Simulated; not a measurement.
**Single-point calculation of Na**

Na (P2₁/m, 2 atoms in the cell), computed with DFT LDA, scalar-relativistic, plane waves, PAW, no spin polarisation.

The structure derives from an entry of the Crystallography Open Database. Figures and captions count atoms from 1; the log counts them from 0 in places.

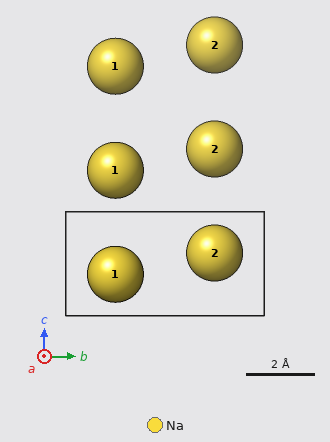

**Figure 1.** The structure (spheres-only view of the cell of the calculation, set on other vectors, repeated 1 × 1 × 3, along the a axis; atoms are numbered from 1 in the order of the input).

Input file:
```yaml
crystal:
  lattice:
    - [3.5728208651, 0.0, 0.0]
    - [-1.7864104326, 3.0941536323, 0.0]
    - [0.0, 0.0, 5.8981745703]
  atoms:
    - { symbol: Na, position: [0.2689032601, 0.6666666667, 0.25] }
    - { symbol: Na, position: [0.7310967399, 0.3333333333, 0.75] }
basis:
  ecutwfc: 520.0
kpoints:
  mp_grid: { grid: [15, 15, 8] }
hamiltonian:
  xc: lda
  pseudopotentials: { kind: paw }
scf:
  occupations: { method: gaussian, width: 0.15 }
output:
  forces: true
  stress: true
  eigenvalues: true
  write_density: true
  write_potential: true
  elf: true
  volumetric_format: npy
```

Command:
```bash
dft run input.yaml --threads 1 --pin off --max-ram 2048MiB --backend cpu --events-out ev --progress --plain --runs-dir out
```

The program's output:
```
Engine: dft, aarch64-unknown-linux-gnu
Pseudopotentials: kind: paw
Pseudopotential: Na, paw, valence charge 9, recommended cutoff 420 eV (normal), Na.paw
Functional definition: SPW92
  exchange = slater_x
  correlation = pw_c
Crystal: 2 atoms, lattice volume = 65.203 Å³
Basis set: ecut = 520 eV, 1761 PW (Γ)
Bands: 13, of which v1, the nominal top of the filled ones, is band 9 counted from 1 (8 counted from 0)
Symmetry: 4 space group operations
Space group: P21/m (ITA 11), of the structure as read, at distance tolerance 4.0e-5 Å
k-points: 565 of 1800
Non-local potential: Na, projectors of the file, l = 0: 3, l = 1: 2, l = 2: 1
PAW form: soft (Blöchl's): semilocal exchange-correlation on the pseudo side does not see the compensation charge
PAW frozen core: Na, regenerated for the run's functional, and the local potential with it (the file was generated under x = pbe(κ = 0.804, μ = 0.2195149727645171), c = pbe(β = 0.06672455060314922))
PAW one-centre angular grid: Na, 110 points (default); XC on 64 Gauss nodes
Initial density: superposition of atomic densities (neutral atoms: chi_scale 0, normalization atom), corrected by the library's trained network
Initial wavefunctions: pseudopotential atomic-orbital guess
Functional: x = slater, c = lda
SCF iter   1: F=—  HF=-2933.213101 eV  |F-HF|=—  |Δ(HF+E_count)|=         —  Δρ=5.75e-3  dr2=8.85e-3  ethr=1.77e-3  ⟨swp⟩=4.4  Hψ=37454  notcnv=0
preconditioner: auto → Kerker (q_TF=auto, 2.202 Å⁻¹)  [metal: Δε(μ)=0.008 eV  Ē_g=5.210 eV  σ=0.150 eV  W_gap=0.03  n_scr=10 (ndim 8)  ℏωp=6.5 eV  f_vac=0.000  D(μ)=1.01/eV (n_scr^D=2)]
SCF iter   2: F=—  HF=-2933.205530 eV  |F-HF|=—  |Δ(HF+E_count)|=   7.57e-3  Δρ=1.65e-3  dr2=9.14e-4  ethr=4.92e-5  ⟨swp⟩=2.0  Hψ=16394  notcnv=0
SCF iter   3: F=—  HF=-2933.205252 eV  |F-HF|=—  |Δ(HF+E_count)|=   2.78e-4  Δρ=3.03e-4  dr2=7.20e-5  ethr=5.08e-6  ⟨swp⟩=2.2  Hψ=12406  notcnv=0  defer=2
SCF iter   4: F=—  HF=-2933.205295 eV  |F-HF|=—  |Δ(HF+E_count)|=   4.25e-5  Δρ=9.41e-5  dr2=6.65e-6  ethr=4.00e-7  ⟨swp⟩=1.8  Hψ=8040  notcnv=0  defer=2
SCF iter   5: F=—  HF=-2933.205296 eV  |F-HF|=—  |Δ(HF+E_count)|=   1.60e-6  Δρ=7.95e-5  dr2=1.97e-6  ethr=3.69e-8  ⟨swp⟩=2.0  Hψ=12240  notcnv=0  defer=2
SCF iter   6: F=-2933.205295 eV  HF=-2933.205295 eV  |F-HF|=9.04e-8  |Δ(HF+E_count)|=   1.55e-6  Δρ=1.41e-5  dr2=8.04e-8  ethr=5.56e-10  ⟨swp⟩=6.1  Hψ=43586  notcnv=0
SCF 1 converged in 6 iterations: F = -2933.205295 eV  dr2 = 8.04e-8
  greatest PAW one-centre occupation: 0.999 electrons in one spin orbital (limit 2), on the Na atom at site 1 (counted from 0), in its partial waves of l = 0
SCF converged after 6 iterations
Free energy (F): -2933.205295 eV
Harris-Foulkes:  -2933.205295 eV  (|F-HF|=9.04e-8)
Internal energy: -2933.193950 eV  (E = F + TS)
E sigma→0 (E₀):  -2933.199622 eV
Entropy (-TS):   -0.011345 eV (-5.672 meV/atom)
Fermi energy:    2.157200 eV
--- Per-component energies (eV) ---
  E_band       = -472.710286
  E_kinetic    = 240.638374
  E_local      = -2810.975740  (includes V_loc(G=0)·N_el)
  E_nonlocal   = 233.370353
  E_hartree    = 1021.354300
  E_xc         = -75.017219
  E_vxc        = -97.610581  (∫ρ·V_xc dr)
  E_paw        = -489.341433  (= ΣΔE_a)
  E_vpaw       = -80.825511  (= ΣTr[D̂ρ^β])
  E_aug_tail   = -0.000005  (compensation charges beyond the density's cutoff)
  E_ewald      = -1053.504361
  E_core_change = 0.281780  (= ΣΔE_core)
  E_smearing   = -0.011345  (= −TS)
  E_closure    = -0.000000  (closes the sum)
  Σ components = -2933.205295   (vs F -2933.205295, Δ=0.00e0)
--- Forces (eV/Å), atoms counted from 1 ---
  atom   1  Na     0.05764484     0.02533710     0.00000000
  atom   2  Na    -0.05764484    -0.02533710     0.00000000
  max |Σ_I F_I| component: 3.47e-18 eV/Å
--- Stress (GPa, compression-positive) ---
        0.169066       0.385118       0.000000
        0.385118       0.272736       0.000000
        0.000000       0.000000       0.326006
  P = ⅓ Tr σ = 0.2559 GPa (2.559 kbar)
--- Band table (eV; the first three rows and the last of 565) ---
  k-point 0: bands = ["-50.2586", "-50.2545", "-22.8024", "-22.7542", "-22.7423", "-22.7422", "-22.7420", "-22.7412", "-1.4184", "2.6800", "3.1234", "12.8404", "12.9119"]
  k-point 1: bands = ["-50.2584", "-50.2547", "-22.8002", "-22.7541", "-22.7436", "-22.7427", "-22.7420", "-22.7418", "-1.3483", "1.8943", "4.0243", "12.4597", "12.8986"]
  k-point 2: bands = ["-50.2580", "-50.2551", "-22.7938", "-22.7549", "-22.7480", "-22.7438", "-22.7420", "-22.7419", "-1.1386", "1.0409", "5.2237", "11.0388", "13.0691"]
  k-point 564: bands = ["-50.2541", "-50.2541", "-22.7993", "-22.7993", "-22.7577", "-22.7577", "-22.7521", "-22.7521", "2.6296", "2.6296", "4.6996", "4.6996", "9.4020"]
```

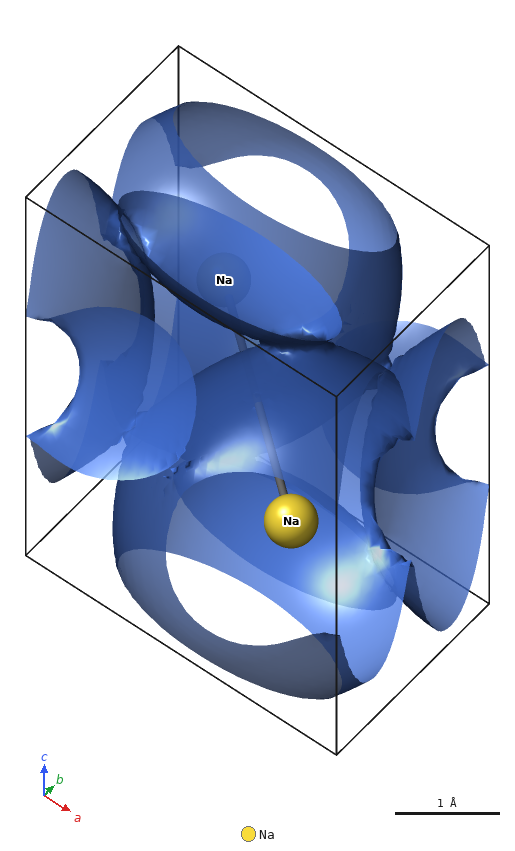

**Figure 2.** Isosurface of the ELF at 0.4 (blue), seen slightly off an axis. Core shells and regions of very low density are left out. Sticks mark near contacts. The outline is the cell set on symmetry axes. The ELF exceeds this value in one network that runs through the whole crystal, counted in one cell of 2 atoms. Profiles from the grid: Na–Na (3.39 Å): the ELF is about 0.30 at the midpoint; no localised pair between them. Na–Na (3.57 Å): the ELF is about 0.40 at the midpoint, which marks nearly free electrons, as in a simple metal. Core electrons are frozen (PAW), so the fields are smoothed inside the atomic spheres.

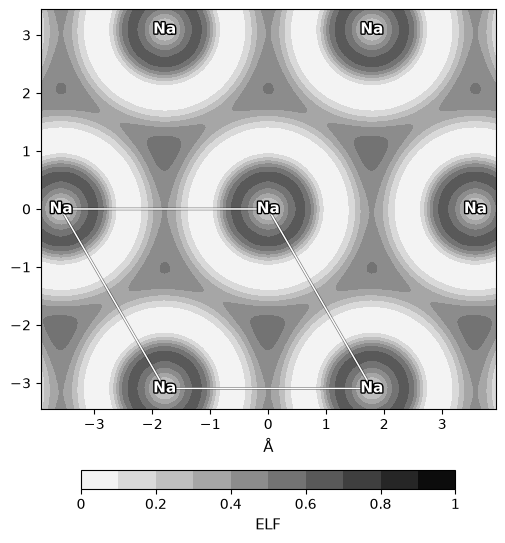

**Figure 3.** ELF on the (010) plane of the conventional cell. The section cuts through Na sites. The ELF has a maximum of about 0.55 in the space between the atoms. The strong features right at Na lie inside the PAW spheres (semicore, d or f shells) and say nothing about bonding.

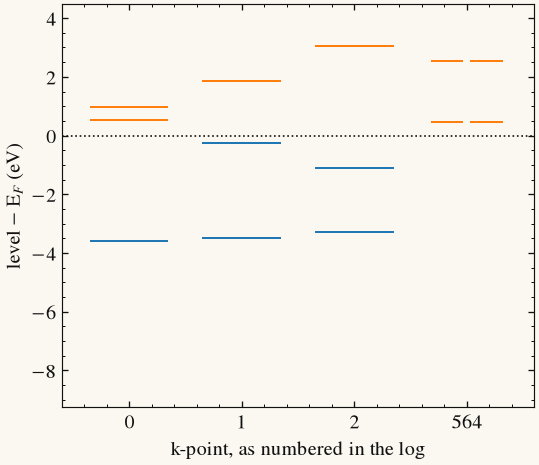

**Figure 4.** Kohn–Sham levels near the Fermi level (dotted) at the few k-points that the log prints; levels within 0.02 eV of each other stand side by side. The system is metallic on the full mesh.

Summary:

```json
{"quantity": "outcome", "value": "converged"}
{"quantity": "space group (tolerance 0.01 Å)", "value": "P2₁/m (11)"}
{"quantity": "electrons treated", "value": "18"}
{"quantity": "free energy", "value": "−2933.2053 eV"}
{"quantity": "Fermi energy", "value": "2.157 eV"}
{"quantity": "gap on the k-point mesh", "value": "none (metallic)"}
{"quantity": "pressure", "value": "0.26 GPa"}
{"quantity": "largest force (length of the vector)", "value": "0.063 eV/Å"}
{"quantity": "hardware", "value": "1 thread of Arm Neoverse N1, 98 GiB of memory available, shared host"}
{"quantity": "wall time", "value": "61 s"}
{"quantity": "peak memory", "value": "0.72 GiB"}
```
